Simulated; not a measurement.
# Atomic motion in the optical modes of MgO₂

MgO₂ in the trigonal space group R3̄m, a = 3.143 Å and c = 10.335 Å. Drawn are two of the zone-centre modes. The arrows give direction and relative size of each atom's displacement. Modes computed with PBEsol+D3(BJ) by linear response (a plane-wave cutoff of 420 eV and 9 × 9 × 9 k-points), at the computed lattice constants.

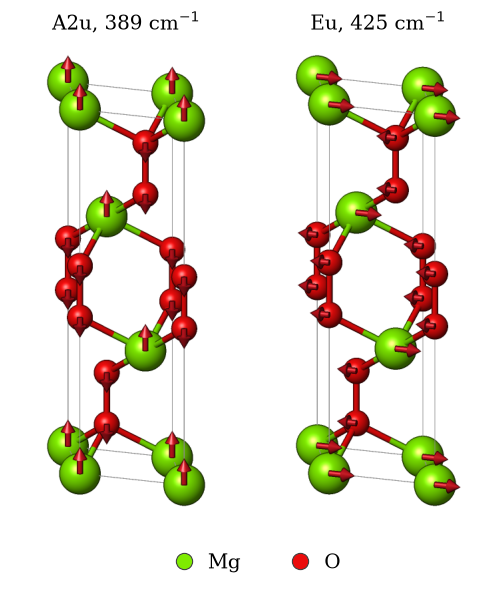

The A2u mode at 389 cm⁻¹: Mg has 57 % of the kinetic energy. It absorbs infrared light. The Eu mode at 425 cm⁻¹ is twofold, so the motion can also point elsewhere; in it Mg has 57 % of the kinetic energy. It absorbs infrared light. For polar vibrations these are the transverse frequencies; the longitudinal partner, which the crystal's own electric field lifts, lies higher.

Whether MgO₂ takes this structure at room conditions isn't tested here.

Cost of the run (DFPT phonons and Raman tensors, PBEsol+D3(BJ), MgO2, 3 atoms, k-mesh 9×9×9, cutoff 420 eV): 1.8 min of wall time on 4 threads of Arm Neoverse V1, shared host.
